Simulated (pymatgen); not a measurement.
# What a change of the lattice constants does to the lines of LiBiO₃

LiBiO₃ in the orthorhombic space group Pccn, with a = 4.947 Å, b = 8.881 Å and c = 10.777 Å (computed by DFT). Kinematic patterns for Cu Kα radiation (1.5418 Å), computed for this cell and for copies with all axes scaled by −2.0 % and −1.0 %.

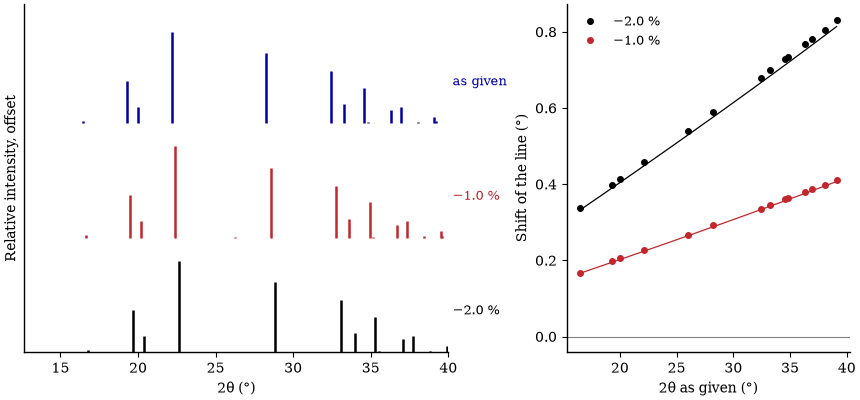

When every axis shrinks by 2.0 %, (002) at 16.45° moves by 0.34° and (024) at 39.11° by 0.83°. Differentiating Bragg's law gives Δ(2θ) = −2 tan θ · Δd/d (the curves on the right), so the same strain shifts lines at high angles most. That's why lattice constants are best taken from them. Whether LiBiO₃ takes this structure at room conditions isn't tested here.

Wall times of the underlying runs (pymatgen, X-ray powder pattern, LiBiO3): 3 runs, 2.3 to 2.8 s each, on 1 thread of AMD EPYC 7R43 (Zen 3), shared host.
